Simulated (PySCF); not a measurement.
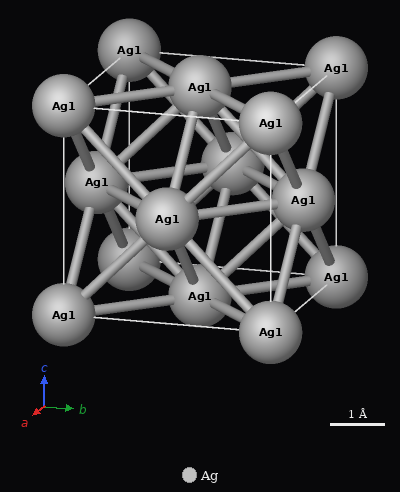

**Figure 1.** The structure as given in the input (ball-and-stick view of the cell 4 times as large as that of the calculation, set on its symmetry axes, seen slightly off an axis; atoms are numbered from 1 in the order of the input). An atom can appear more than once, as a periodic image. Near neighbours in the periodic cell (some may lie outside the picture): Ag has 12 Ag at 2.89 Å.

# Ag: density-of-states run

System: Ag (Fm-3m, 1 atom in the cell).
Method: Kohn-Sham DFT of a periodic cell in Gaussian orbitals, PBE, DZVP-MOLOPT-HYB/GTH-HYB (UZH), no spin polarisation (PySCF 2.14.0).

The structure derives from an entry of the Crystallography Open Database. It belongs to a series of runs on one base structure; here: potentials = DZVP-MOLOPT-HYB/GTH-HYB (UZH).

### The input
```python
import json
import numpy as np
from pyscf.pbc import gto, scf, dft, df

cell = gto.Cell()
cell.basis = 'DZVP-MOLOPT-HYB-GTH-q11'
cell.pseudo = 'GTH-HYB-q11'
cell.fromfile('Ag.xyz')
cell.ke_cutoff = 73  # hartree
cell.exp_to_discard = 0.02
cell.precision = 1e-08
cell.space_group_symmetry = True
cell.symmorphic = False
cell.max_memory = 5880  # MB
cell.verbose = 4
cell.build()

res = {}
kpts = cell.make_kpts([6, 6, 6], space_group_symmetry=True, time_reversal_symmetry=True)
cell.space_group_symmetry = False  # the mesh holds the operations; no search on the supercells of the integral code
mf = dft.KRKS(cell, kpts, xc='pbe')
mf = mf.multigrid_numint()
mf = mf.smearing(sigma=0.00183747, method='fermi')  # hartree
mf.conv_tol = 1e-07
mf.max_cycle = 60

mf.kernel()
res.update(converged=bool(mf.converged), e_tot=mf.e_tot, nelec=cell.nelectron, nao=cell.nao, mesh=list(map(int, cell.mesh)), a=cell.lattice_vectors().tolist(), coords=cell.atom_coords().tolist(),
           mo_energy=[np.real(x).tolist() for x in mf.mo_energy], mo_occ=[np.real(x).tolist() for x in mf.mo_occ])
res.update(e_free=mf.e_free, e_zero=mf.e_zero)
res.update(kpts=kpts.kpts_scaled_ibz.tolist(), weights=kpts.weights_ibz.tolist())
res['parts'] = {k: float(np.real(v)) for k, v in mf.scf_summary.items() if np.isscalar(v)}
json.dump(res, open('results.json', 'w'))
if not mf.converged:
    raise SystemExit('SCF not converged')

print('levels (eV)')
for i, kp in enumerate(res['kpts'][:40]):
    print('k %7.4f %7.4f %7.4f  ' % tuple(kp), ' '.join('%.3f' % (x * 27.211386) for x in res['mo_energy'][i][:11]))

mf = mf.to_khf()  # unfold to the whole mesh
kpts = mf.kpts
# Mulliken populations
dm, s = np.asarray(mf.make_rdm1()), np.asarray(mf.get_ovlp())
sites = cell.aoslice_by_atom()[:, 2:]
tot = np.einsum('kij,kji->i', dm, s).real / len(kpts)
res['mulliken'] = [cell.atom_charge(i) - tot[a0:a1].sum() for i, (a0, a1) in enumerate(sites)]
print('Mulliken charges', np.round(res['mulliken'], 5))

# density of states, Gaussians of 0.15 eV
e = np.asarray(mf.mo_energy).real.reshape(1, -1) * 27.211386
ef = mf.get_fermi()
ef = np.max(ef) * 27.211386
x = np.arange(-15, 10.01, 0.1) + round(ef, 1)
dos = np.exp(-((x[:, None, None] - e) / 0.15) ** 2 / 2).sum(-1).T / (0.15 * np.sqrt(2 * np.pi) * len(kpts)) * 2
res.update(dos_e=x.tolist(), dos=dos.tolist())
for a, b in zip(x[::5], dos.T[::5]):
    print('%8.2f' % a, ' '.join('%9.4f' % y for y in b))
res['done'] = True
json.dump(res, open('results.json', 'w'))
```

### File Ag.xyz
```
1
Lattice="0.0000000000 2.0427500000 2.0427500000 2.0427500000 0.0000000000 2.0427500000 2.0427500000 2.0427500000 0.0000000000" Properties=species:S:1:pos:R:3 pbc="T T T"
Ag     0.0000000000      0.0000000000      0.0000000000
```

Command:
```bash
OMP_NUM_THREADS=4 python -u run.py > log
```

### The program's output
```
UserWarning: Electron number 11 and spin 0 are not consistent in cell

  warnings.warn('Electron number %d and spin %d are not consistent '
Discarded 0 diffused primitive functions, 0 contracted functions
time reversal: False
k-points in IBZ                         weights
  0:  0.000000,  0.000000,  0.000000    1/216
  1:  0.500000,  0.500000,  0.000000    3/216
  2:  0.500000,  0.500000,  0.500000    4/216
  3:  0.666667,  0.666667,  0.000000    6/216
  4:  0.666667,  0.666667,  0.333333    12/216
  5:  0.666667,  0.666667,  0.666667    8/216
  6:  0.833333,  0.500000,  0.333333    12/216
  7:  0.833333,  0.500000,  0.500000    24/216
  8:  0.833333,  0.666667,  0.333333    24/216
  9:  0.833333,  0.666667,  0.500000    24/216
 10:  0.833333,  0.833333,  0.000000    6/216
 11:  0.833333,  0.833333,  0.166667    24/216
 12:  0.833333,  0.833333,  0.333333    24/216
 13:  0.833333,  0.833333,  0.500000    24/216
 14:  0.833333,  0.833333,  0.666667    12/216
 15:  0.833333,  0.833333,  0.833333    8/216

******** <class 'pyscf.pbc.scf.smearing.SmearingKsymAdaptedKRKS'> ********
method = SmearingKsymAdaptedKRKS
initial guess = minao
damping factor = 0
level_shift factor = 0
DIIS = <class 'pyscf.scf.diis.CDIIS'>
diis_start_cycle = 1
diis_space = 8
diis_damp = 0
SCF conv_tol = 1e-07
SCF conv_tol_grad = None
SCF max_cycles = 60
direct_scf = True
direct_scf_tol = 1e-13

******** PBC SCF flags ********
N kpts (BZ) = 216
N kpts (IBZ) = 16
Exchange divergence treatment (exxdiv) = ewald
    madelung (= occupied orbital energy shift) = 0.09897623811171452
    Total energy shift due to Ewald probe charge = -1/2 * Nelec*madelung = -0.544369309614
DF object = <pyscf.pbc.df.fft.FFTDF object>
XC functionals = pbe
small_rho_cutoff = 0
Uniform grid, mesh = [23 23 23]
Set gradient conv threshold to 0.000316228
nelec by numeric integration = 11.000000000002563
init E= -37.8210076115941
    sigma = 0.00183747  Optimized mu = 0.484998212438  entropy = 0.148609772928
nelec by numeric integration = 10.99999999999999
    Total E(T) = -37.8269284419057  Free energy = -37.8272015079052  E0 = -37.8270649749055
cycle= 1 E= -37.8269284419057  delta_E= -0.00592  |g|= 0.42  |ddm|= 5.51
    sigma = 0.00183747  Optimized mu = 0.454477059089  entropy = 0.114304247431
nelec by numeric integration = 10.999999999999993
    Total E(T) = -37.8311214336956  Free energy = -37.8313314643211  E0 = -37.8312264490083
cycle= 2 E= -37.8311214336956  delta_E= -0.00419  |g|= 0.315  |ddm|= 4.66
    sigma = 0.00183747  Optimized mu = 0.465774855454  entropy = 0.127317010066
nelec by numeric integration = 10.999999999999993
    Total E(T) = -37.8354781423242  Free energy = -37.8357120835107  E0 = -37.8355951129174
cycle= 3 E= -37.8354781423242  delta_E= -0.00436  |g|= 0.00951  |ddm|= 1.99
    sigma = 0.00183747  Optimized mu = 0.466025547427  entropy = 0.129611361449
nelec by numeric integration = 10.999999999999998
    Total E(T) = -37.8354782906316  Free energy = -37.83571644762  E0 = -37.8355973691258
cycle= 4 E= -37.8354782906316  delta_E= -1.48e-07  |g|= 0.000478  |ddm|= 0.0645
    sigma = 0.00183747  Optimized mu = 0.466007931765  entropy = 0.129504049266
nelec by numeric integration = 10.999999999999993
    Total E(T) = -37.8354784982894  Free energy = -37.8357164580948  E0 = -37.8355974781921
cycle= 5 E= -37.8354784982894  delta_E= -2.08e-07  |g|= 7.25e-06  |ddm|= 0.00308
    sigma = 0.00183747  Optimized mu = 0.466008210637  entropy = 0.129505659903
nelec by numeric integration = 10.999999999999993
    Total E(T) = -37.8354784953325  Free energy = -37.8357164580974  E0 = -37.835597476715
cycle= 6 E= -37.8354784953325  delta_E= 2.96e-09  |g|= 1.55e-08  |ddm|= 4.61e-05
    sigma = 0.00183747  Optimized mu = 0.466008209719  entropy = 0.12950565355
```

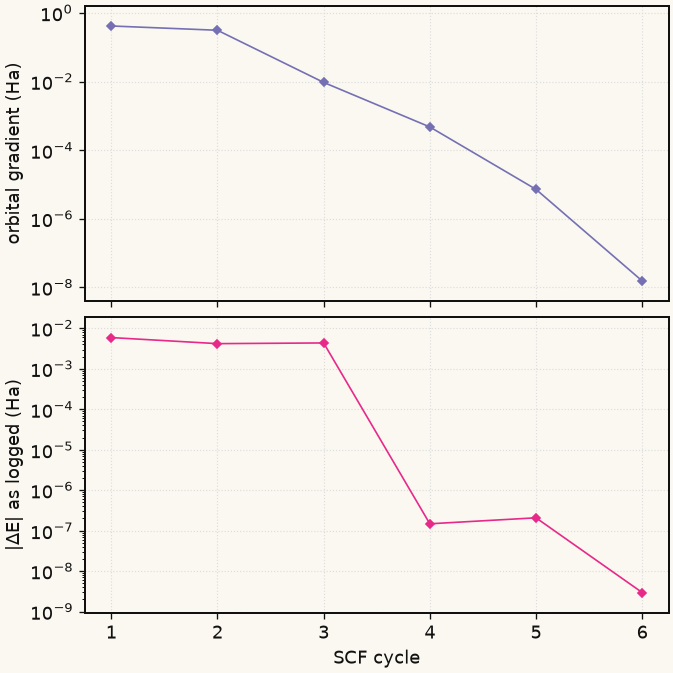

**Figure 2.** Convergence of the self-consistent field: orbital gradient and size of the energy change against the SCF cycle. The residual falls at every step.

```
nelec by numeric integration = 10.99999999999999
    Total E(T) = -37.8354784953442  Free energy = -37.8357164580974  E0 = -37.8355974767208
Extra cycle  E= -37.8354784953442  delta_E= -1.17e-11  |g|= 1.16e-08  |ddm|= 1.76e-07
converged SCF energy = -37.8354784953442
levels (eV)
k  0.0000  0.0000  0.0000   5.297 7.502 7.502 7.502 8.448 8.448 32.418 35.286 35.286 35.286 44.775
k  0.5000  0.5000  0.0000   6.028 6.128 9.159 9.397 9.397 14.908 19.697 24.505 24.505 31.887 46.330
k  0.5000  0.5000  0.5000   6.141 7.478 7.478 9.198 9.198 12.798 16.420 32.206 32.206 32.266 45.571
k  0.6667  0.6667  0.0000   6.444 6.462 8.819 8.819 8.974 10.780 26.701 26.701 27.069 34.618 41.781
k  0.6667  0.6667  0.3333   6.643 7.247 7.799 8.424 8.946 16.179 19.104 21.272 28.822 35.567 46.090
k  0.6667  0.6667  0.6667   6.322 7.603 7.603 8.851 8.851 9.583 21.528 33.029 33.809 33.809 46.328
k  0.8333  0.5000  0.3333   6.507 6.662 8.141 8.696 9.398 17.200 20.203 21.724 22.462 38.403 45.351
k  0.8333  0.5000  0.5000   6.319 6.558 8.594 8.730 9.288 14.297 21.487 22.894 26.152 34.553 46.640
k  0.8333  0.6667  0.3333   6.918 7.015 7.619 8.356 9.171 16.780 17.455 24.195 25.834 39.427 44.402
k  0.8333  0.6667  0.5000   6.862 6.991 7.607 8.679 8.806 12.618 23.560 23.739 28.757 39.172 43.265
k  0.8333  0.8333  0.0000   6.329 7.129 7.889 7.889 8.205 8.619 32.385 32.385 34.449 35.884 39.028
k  0.8333  0.8333  0.1667   6.673 7.289 7.757 8.040 8.961 9.796 24.878 30.139 33.173 34.952 41.915
k  0.8333  0.8333  0.3333   6.494 7.285 7.864 8.223 9.224 13.541 17.758 28.940 30.059 33.690 47.283
k  0.8333  0.8333  0.5000   6.663 7.352 7.847 8.229 8.761 12.276 19.862 27.281 33.031 34.754 45.139
k  0.8333  0.8333  0.6667   6.932 7.177 7.801 7.992 8.120 9.430 27.921 28.302 37.526 37.526 37.969
k  0.8333  0.8333  0.8333   6.059 7.468 7.666 7.666 8.427 8.427 30.324 34.155 35.872 35.872 41.810
Mulliken charges [0.]
   -2.40    0.0000
   -1.90    0.0000
   -1.40    0.0000
   -0.90    0.0000
   -0.40    0.0000
    0.10    0.0000
    0.60    0.0000
    1.10    0.0000
    1.60    0.0000
    2.10    0.0000
    2.60    0.0000
    3.10    0.0000
    3.60    0.0000
    4.10    0.0000
    4.60    0.0000
    5.10    0.0104
    5.60    0.0066
    6.10    0.7918
    6.60    3.4926
    7.10    2.8919
    7.60    3.5022
    8.10    3.0688
    8.60    3.3204
    9.10    2.5325
    9.60    0.8913
   10.10    0.0765
   10.60    0.0720
   11.10    0.0152
   11.60    0.0000
   12.10    0.2976
   12.60    0.6857
   13.10    0.0242
   13.60    0.5463
   14.10    0.2498
   14.60    0.0860
   15.10    0.0325
   15.60    0.0002
   16.10    0.2670
   16.60    0.3410
   17.10    0.3338
   17.60    0.7197
   18.10    0.0437
   18.60    0.0010
   19.10    0.2954
   19.60    0.1892
   20.10    0.4036
   20.60    0.0090
   21.10    0.1779
   21.60    0.8569
   22.10    0.0291
   22.60    0.2799
```

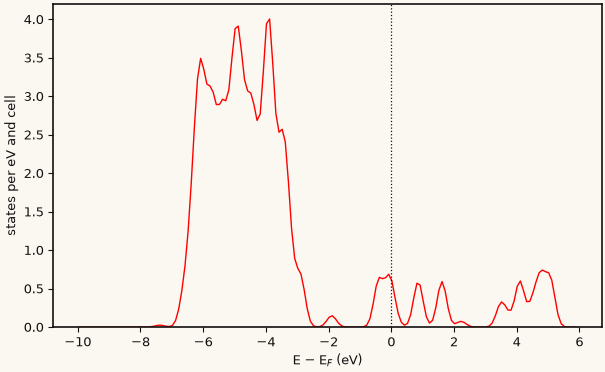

**Figure 3.** Density of states from the levels on the mesh of the run, whose fine structure reflects that mesh, with energies from the Fermi level of the run. At the top of the window the curve may fall because the computed bands end.

### Results in brief

- outcome: converged
- space group (tolerance 0.01 Å): Fm-3m (225)
- electrons treated: 11
- free energy: −1029.5623 eV
- total energy: −1029.5558 eV
- Fermi energy: 12.681 eV
- gap on the k-point mesh: none (metallic)
- hardware: 4 threads of Arm Neoverse V2, 24 GiB of memory available, shared host
- wall time: 50 s (CPU time 3.1 min)
- peak memory: 1.1 GiB
